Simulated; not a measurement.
# Levels of theory for the phonons of V4GaS8 (F-43m), part 2 of 2

Wanted: the same phonon run on V4GaS8 (F-43m) at several levels of theory.

DFT PBEsol, scalar-relativistic, plane waves, PAW; PAW set soft_1 (the session's first sound run).

So far. Step 3 (Tight relaxation): The largest force component left is 0.18 meV/Å and the pressure is 0.002 GPa, within the tolerances set. The cell now holds 16.53 Å³/atom.

**4. Phonons at this level, level PBEsol, PAW; PAW set soft 1**

Phonons at the base level, against which the other rungs are read.

The input, input.yaml:

```yaml
crystal:
  lattice:
    - [0.0, 4.7537408654, 4.7537408654]
    - [4.7537408654, 0.0, 4.7537408654]
    - [4.7537408654, 4.7537408654, 0.0]
  atoms:
    - { symbol: V, position: [0.6039072338, 0.6039072338, 0.6039072338] }
    - { symbol: V, position: [0.1882782986, 0.6039072338, 0.6039072338] }
    - { symbol: V, position: [0.6039072338, 0.6039072338, 0.1882782986] }
    - { symbol: V, position: [0.6039072338, 0.1882782986, 0.6039072338] }
    - { symbol: Ga, position: [0.0, 0.0, 0.0] }
    - { symbol: S, position: [0.3694842378, 0.3694842378, 0.3694842378] }
    - { symbol: S, position: [0.8915472866, 0.3694842378, 0.3694842378] }
    - { symbol: S, position: [0.3694842378, 0.3694842378, 0.8915472866] }
    - { symbol: S, position: [0.3694842378, 0.8915472866, 0.3694842378] }
    - { symbol: S, position: [0.862428067, 0.862428067, 0.862428067] }
    - { symbol: S, position: [0.4127157989, 0.862428067, 0.862428067] }
    - { symbol: S, position: [0.862428067, 0.862428067, 0.4127157989] }
    - { symbol: S, position: [0.862428067, 0.4127157989, 0.862428067] }
kpoints:
  mp_grid: { grid: [6, 6, 6] }
hamiltonian:
  xc: pbesol
  pseudopotentials: { kind: paw, paw: { folder: soft_1 }, xc_functional: pbe }
scf:
  occupations: { method: methfessel_paxton, width: 0.2 }
output:
  eigenvalues: true
phonons:
  method: dfpt
```

Run with:

```sh
$ dft run input.yaml --threads 16 --pin off --max-ram 61440MiB --backend cuda --events-out ev --progress --plain --runs-dir out --max-vram 78GiB
```

Numbers of over 12 decimals in the logs are rounded to 6 here.

What it wrote:

```text
[...]
concurrent solve slots: 14 of 16 are kept, ahead of what memory takes: no pass of the eigensolver takes more rounds on 14
[...]
Crystal: 13 atoms, lattice volume = 214.851 Å³
Basis set: ecut = 420 eV, 4279 PW (Γ), exchange–correlation on 90×90×90 points (8 copies of the dense FFT grid, shifted against one another)
Bands: 70, of which v1, the nominal top of the filled ones, is band 57 counted from 1 (56 counted from 0)
Symmetry: 24 space group operations
k-points: 68 of 216 (irreducible under 2 space group operations, time reversal used)
[...]
SCF iter   1: F=—  HF=-22390.822254 eV  |F-HF|=—  |Δ(HF+E_count)|=         —  Δρ=1.73e-1  dr2=1.61e2  ethr=3.10e-3  ⟨swp⟩=6.3  Hψ=20872  notcnv=0
[...]
SCF iter   6: F=—  HF=-22376.554973 eV  |F-HF|=—  |Δ(HF+E_count)|=   2.44e-2  S|Δr|=    0.00e0  Δρ=1.85e-3  dr2=1.19e-2  ethr=4.06e-5  ⟨swp⟩=2.0  Hψ=8201  notcnv=0  defer=315
[...]
SCF iter  15: F=—  HF=-22376.553291 eV  |F-HF|=—  |Δ(HF+E_count)|=  7.28e-12  S|Δr|=    0.00e0  Δρ=1.12e-7  dr2=2.06e-11  ethr=1.00e-12  ⟨swp⟩=2.0  Hψ=4815  notcnv=0  defer=315
[...]
SCF iter  17: F=-22376.553291 eV  HF=-22376.553291 eV  |F-HF|=0.00e0  |Δ(HF+E_count)|=  3.27e-11  S|Δr|=    0.00e0  Δρ=1.89e-8  dr2=9.97e-13  ethr=1.00e-12  ⟨swp⟩=6.0  Hψ=18633  notcnv=0
SCF 1 converged in 17 iterations: F = -22376.553291 eV  dr2 = 9.97e-13
[...]
NSCF: frozen V_eff on 16 k-points
[...]
DFPT response loops at q = (0, 0, 0) (fractional): preconditioner auto → Kerker (q_TF=auto, 2.451 Å⁻¹) (partly filled bands, converged f_vac=0.005); β = 1.00, the filter's whole step (`scf.mixing.beta` (0.50) is not read by the response loops under this deck's `scf.mixing.preconditioner`; to damp them name `kerker` or `kerker_dos`, under which they read `scf.mixing.beta`, and type it under 1.00, their step now; both keys bind the ground state too); Anderson in place of MSR1; while a model of the screening serves, it and β = 1 on shorter waves in the place of filter and β
SCF converged after 17 iterations
Stability not checked: this state was not tested for a lower state beside it, because cold or Methfessel-Paxton smearing, or corrected tetrahedra, fill the levels in a way that the test cannot read (fill_not_monotonic; see scf.lower_state_search)
Free energy (F): -22376.553291 eV
[...]
Internal energy: -22376.554863 eV  (E = F + TS)
E sigma→0 (E₀):  -22376.553684 eV
Entropy (-TS):   0.001572 eV (0.121 meV/atom)
Fermi energy:    9.923560 eV
[...]
--- Band table (eV; the first three rows and the last of 68) ---
  k-point 0: bands = [... 53 lower, 9.0789, 9.0789, 9.0789, 10.0045, 10.0045, 10.0045, 11.4335, 11.4335, ... 1 higher]
  k-point 1: bands = [... 53 lower, 8.9138, 9.1810, 9.1810, 10.0401, 10.0401, 10.0763, 11.3650, 11.3650, ... 1 higher]
  k-point 2: bands = [... 53 lower, 8.7862, 9.3507, 9.3507, 10.0554, 10.0554, 10.1077, 11.3117, 11.3202, ... 1 higher]
  k-point 67: bands = [... 53 lower, 8.9164, 9.4036, 9.4036, 10.0457, 10.0457, 10.0864, 11.2975, 11.3531, ... 1 higher]
--- Phonons (Γ-DFPT): 4 representative perturbations + reference (Σ response iterations 25) ---
  ASR residual: 1.925e-4 → 0.000e0 eV/Å²; symmetrization residual: 6.654e-8 eV/Å²
  ASR residual per site (eV/Å²): 1.20e-4 1.20e-4 1.20e-4 1.20e-4 2.15e-5 1.92e-4 1.92e-4 1.92e-4 1.92e-4 1.49e-4 1.49e-4 1.49e-4 1.49e-4
  Γ frequencies (cm⁻¹): 0.00 0.00 0.00 110.61 110.61 110.61 150.14 150.14 150.14 173.33 173.33 173.33 196.63 196.63 234.48 234.48 234.48 259.65 259.65 296.39 296.39 296.39 326.64 341.44 341.44 341.44 346.64 346.64 346.64 350.00 350.00 363.51 363.51 363.51 392.81 432.30 454.12 454.12 454.12
  non-analytic LO–TO correction: not included (Born effective charges unavailable; polar crystals: no LO–TO splitting at Γ)
```

The job ended after 5.5 s (1 × NVIDIA GB200 with 16 threads of Arm Neoverse V2, shared host; peak memory 2.2 GiB).

Numbers from this step:

| Property | Result |
| --- | --- |
| sum-rule residual before enforcement | 1.92e-4 eV/Å² |
| point group | -43m |
| highest optical mode at the zone centre (no LO-TO term) | 454.1 cm⁻¹ |
| lowest optical zone-centre mode | 110.6 cm⁻¹ |

Patterns of degenerate modes are one choice out of their space. The modes at Γ (shares of kinetic energy by element, %); the lowest 24 and highest 6 of 39:

```csv
mode,frequency (cm⁻¹),symmetry,V %,Ga %,S %
1,0.0,acoustic,38,13,48
2,0.0,acoustic,38,13,48
3,0.0,acoustic,38,13,48
4,110.6,T2,37,30,32
5,110.6,T2,37,30,32
6,110.6,T2,37,30,32
7,150.1,T1,44,0,56
8,150.1,T1,44,0,56
9,150.1,T1,44,0,56
10,173.3,T2,35,30,35
11,173.3,T2,35,30,35
12,173.3,T2,35,30,35
13,196.6,E,62,0,38
14,196.6,E,62,0,38
15,234.5,T1,0,0,100
16,234.5,T1,0,0,100
17,234.5,T1,0,0,100
18,259.6,E,3,0,97
19,259.6,E,3,0,97
20,296.4,T2,11,6,83
21,296.4,T2,11,6,83
22,296.4,T2,11,6,83
23,326.6,A1,72,0,28
24,341.4,T2,42,0,58
34,363.5,T2,0,20,80
35,392.8,A1,5,0,95
36,432.3,A1,23,0,77
37,454.1,T2,37,0,63
38,454.1,T2,37,0,63
39,454.1,T2,37,0,63
```

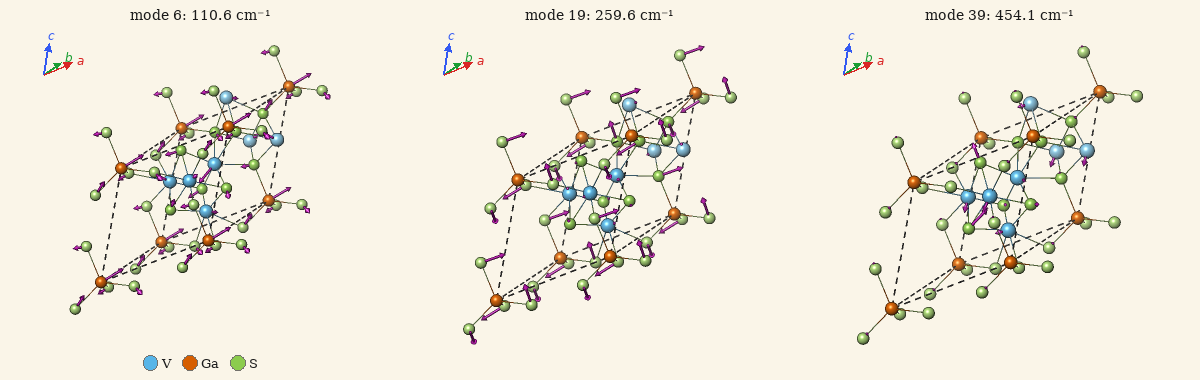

Displacement patterns of modes 6, 19 and 39 at Γ; arrows are exaggerated. Some periodic images of atoms are drawn too.

Acoustic zeros apart, the lowest mode solved is real, 111 cm⁻¹.

**5. Relaxation at the next level**

LDA is the simplest rung. It overbinds, so a smaller cell is to be expected. The cell is relaxed at this level first, starting from the base cell; the level goes from PBEsol, PAW; PAW set soft_1 to LDA, PAW; PAW set soft_1.

This step: DFT LDA, scalar-relativistic, plane waves, PAW; PAW set soft_1.

Changes to input.yaml since step 4:

```diff
@@ -22,3 +22,3 @@
 hamiltonian:
-  xc: pbesol
+  xc: lda
   pseudopotentials: { kind: paw, paw: { folder: soft_1 }, xc_functional: pbe }
@@ -27,4 +27,9 @@
 output:
+  forces: true
+  stress: true
   eigenvalues: true
-phonons:
-  method: dfpt
+relax:
+  adjacent_minimum: "off"
+  f_tol: 0.001
+  max_steps: 60
+  cell: { stress_tol: 0.01 }
```

What it wrote:

```text
[...]
Crystal: 13 atoms, lattice volume = 214.851 Å³
Basis set: ecut = 420 eV, 4279 PW (Γ)
Bands: 70, of which v1, the nominal top of the filled ones, is band 57 counted from 1 (56 counted from 0)
Symmetry: 24 space group operations
[...]
k-points: 16 of 216 (time reversal used)
[...]
- { symbol: Ga, position: [-5.427085670335411e-18, -5.2744518868712574e-18, -5.271820269914981e-18] }
    - { symbol: S, position: [0.368976, 0.368976, 0.368976] }
    - { symbol: S, position: [0.893072, 0.368976, 0.368976] }
    - { symbol: S, position: [0.368976, 0.368976, 0.893072] }
    - { symbol: S, position: [0.368976, 0.893072, 0.368976] }
    - { symbol: S, position: [0.862413, 0.862413, 0.862413] }
    - { symbol: S, position: [0.412761, 0.862413, 0.862413] }
    - { symbol: S, position: [0.862413, 0.862413, 0.412761] }
    - { symbol: S, position: [0.862413, 0.412761, 0.862413] }
[key lines of the parts left out:]
SCF converged after 8 iterations
P = ⅓ Tr σ = -0.0078 GPa (-0.078 kbar)
```

The job ended after 2.8 s (1 × NVIDIA GB200 with 16 threads; peak memory 1.1 GiB; 17 s of CPU time).

Relaxation path:

```csv
step,energy less that of the first step (eV),largest force component (eV/Å),pressure (GPa),volume (Å³)
1,0.0000,0.1461,-3.16,214.85
2,-0.0527,0.0984,-0.21,208.59
3,-0.0584,0.0104,-0.05,208.95
4,-0.0585,0.0008,0.00,208.92
5,-0.0556,0.0009,-0.01,208.92
```

The log counts 1 steps on a newly chosen plane-wave basis, not all of them marked here; energy and pressure can jump at such steps.

The run keeps the 24 symmetry operations that it works with, so distortions that break them were not tested.

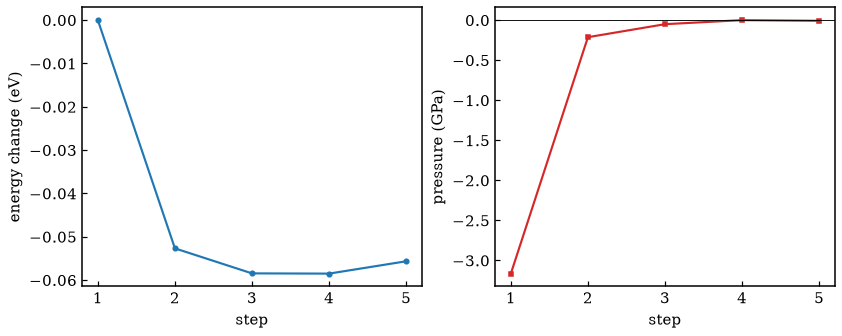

Energy and pressure along the relaxation.

| conventional cell, symmetrised | before | after | change |
| --- | --- | --- | --- |
| a (Å) | 9.507 | 9.419 | -0.9 % |
| b (Å) | 9.507 | 9.419 | -0.9 % |
| c (Å) | 9.507 | 9.419 | -0.9 % |
| volume (Å³/atom) | 16.53 | 16.07 | -2.8 % |

Final coordinates:

```cif
data_structure
_symmetry_space_group_name_H-M 'P 1'
_symmetry_Int_Tables_number 1
_cell_length_a 6.6604
_cell_length_b 6.6604
_cell_length_c 6.6604
_cell_angle_alpha 60.000
_cell_angle_beta 60.000
_cell_angle_gamma 60.000
_cell_volume 208.92
loop_
_atom_site_label
_atom_site_type_symbol
_atom_site_fract_x
_atom_site_fract_y
_atom_site_fract_z
_atom_site_occupancy
V1 V 0.60403 0.60403 0.60403 1
V2 V 0.18791 0.60403 0.60403 1
V3 V 0.60403 0.60403 0.18791 1
V4 V 0.60403 0.18791 0.60403 1
Ga5 Ga 0.00000 0.00000 0.00000 1
S6 S 0.36898 0.36898 0.36898 1
S7 S 0.89307 0.36898 0.36898 1
S8 S 0.36898 0.36898 0.89307 1
S9 S 0.36898 0.89307 0.36898 1
S10 S 0.86241 0.86241 0.86241 1
S11 S 0.41276 0.86241 0.86241 1
S12 S 0.86241 0.86241 0.41276 1
S13 S 0.86241 0.41276 0.86241 1
```

This step gave:

* pressure: -0.007821 GPa
* volume per atom: 16.07 Å³

The volume is 16.07 Å³/atom, -2.8 % against the base level.

**6. Phonons at this level, level LDA, PAW; PAW set soft 1**

Phonons at this level's own cell.

The input, input.yaml:

```yaml
crystal:
  lattice:
    - [0.0, 4.7096207829, 4.7096207829]
    - [4.7096207829, 0.0, 4.7096207829]
    - [4.7096207829, 4.7096207829, 0.0]
  atoms:
    - { symbol: V, position: [0.6040287284, 0.6040287284, 0.6040287284] }
    - { symbol: V, position: [0.1879138149, 0.6040287284, 0.6040287284] }
    - { symbol: V, position: [0.6040287284, 0.6040287284, 0.1879138149] }
    - { symbol: V, position: [0.6040287284, 0.1879138149, 0.6040287284] }
    - { symbol: Ga, position: [0.0, 0.0, 0.0] }
    - { symbol: S, position: [0.3689761371, 0.3689761371, 0.3689761371] }
    - { symbol: S, position: [0.8930715887, 0.3689761371, 0.3689761371] }
    - { symbol: S, position: [0.3689761371, 0.3689761371, 0.8930715887] }
    - { symbol: S, position: [0.3689761371, 0.8930715887, 0.3689761371] }
    - { symbol: S, position: [0.8624128603, 0.8624128603, 0.8624128603] }
    - { symbol: S, position: [0.4127614192, 0.8624128603, 0.8624128603] }
    - { symbol: S, position: [0.8624128603, 0.8624128603, 0.4127614192] }
    - { symbol: S, position: [0.8624128603, 0.4127614192, 0.8624128603] }
kpoints:
  mp_grid: { grid: [6, 6, 6] }
hamiltonian:
  xc: lda
  pseudopotentials: { kind: paw, paw: { folder: soft_1 }, xc_functional: pbe }
scf:
  occupations: { method: methfessel_paxton, width: 0.2 }
output:
  eigenvalues: true
phonons:
  method: dfpt
```

What it wrote:

```text
[...]
Crystal: 13 atoms, lattice volume = 208.924 Å³
Basis set: ecut = 420 eV, 4015 PW (Γ), exchange–correlation on 90×90×90 points (8 copies of the dense FFT grid, shifted against one another)
Bands: 70, of which v1, the nominal top of the filled ones, is band 57 counted from 1 (56 counted from 0)
Symmetry: 24 space group operations
[...]
k-point 1: bands = [... 53 lower, 9.1692, 9.4175, 9.4175, 10.2812, 10.2812, 10.3239, 11.6518, 11.6518, ... 1 higher]
  k-point 2: bands = [... 53 lower, 8.9920, 9.5785, 9.5785, 10.2980, 10.2980, 10.3600, 11.5858, 11.6085, ... 1 higher]
  k-point 67: bands = [... 53 lower, 9.1263, 9.6305, 9.6305, 10.2875, 10.2875, 10.3363, 11.5709, 11.6488, ... 1 higher]
[...]
ASR residual: 1.112e-4 → 0.000e0 eV/Å²; symmetrization residual: 7.671e-8 eV/Å²
[...]
[key lines of the parts left out:]
SCF converged after 16 iterations
Free energy (F): -22118.380434 eV
Fermi energy:    10.160399 eV
```

Elapsed: 5.9 s, on 1 × NVIDIA GB200 with 16 threads; peak memory 2.1 GiB; 31 s of CPU time.

This step gave:

```yaml
sum_rule_residual_before_enforcement: 1.11e-4 eV/Å²
highest_optical_mode_at_the_zone_centre_no_lo_to_term: 461.1 cm⁻¹
lowest_optical_zone_centre_mode: 117.0 cm⁻¹
```

The highest optical mode at the zone centre (no LO-TO term) is 461.1 cm⁻¹, +7.0 cm⁻¹ against the base run, at a volume -2.8 % from the base. Acoustic zeros apart, the lowest mode solved is real, 117 cm⁻¹.

**7. Summary of results**

| Item | Value |
| --- | --- |
| highest optical mode at the zone centre (no LO-TO term), PBEsol, PAW; PAW set soft_1 | 454 cm⁻¹ |
| highest optical mode at the zone centre (no LO-TO term), LDA, PAW; PAW set soft_1 | 461 cm⁻¹ |

**Reading.** Across the rungs the highest optical mode at the zone centre (no LO-TO term) spans 454 cm⁻¹ (PBEsol, PAW; PAW set soft_1) to 461 cm⁻¹ (LDA, PAW; PAW set soft_1), a spread of 1.5 % of the base value, while the cell spans 16.07 (LDA, PAW; PAW set soft_1) to 16.53 Å³/atom (PBEsol, PAW; PAW set soft_1). The lowest optical mode at Γ spans 111 cm⁻¹ (PBEsol, PAW; PAW set soft_1) to 117 cm⁻¹ (LDA, PAW; PAW set soft_1). Some magnetic starts kept moments in single points, but the one carried on lost them, and the others were not relaxed, so the runs shown are non-magnetic; if the real compound is magnetic, its cell and modes can differ much. With no gap, or one that is small against the smearing, the frequencies hang on the k mesh and the smearing, most of all near Kohn anomalies. The phonon runs are without spin polarisation, although the cell has an odd electron count. The PAW files were made for PBE and serve the other functionals too. These are harmonic frequencies at zero temperature: anharmonic shifts, linewidths and thermal expansion are left out.

[Logs are printed without paths, hosts, clocks, repeated set-up lines and the standing remarks that a program may print on its own settings, such as how far it seeks lower states.]

[Hosts, paths, dates, database ids (printed as entryN), source tags and the programs' standing remarks are cut or masked in the printed files.]
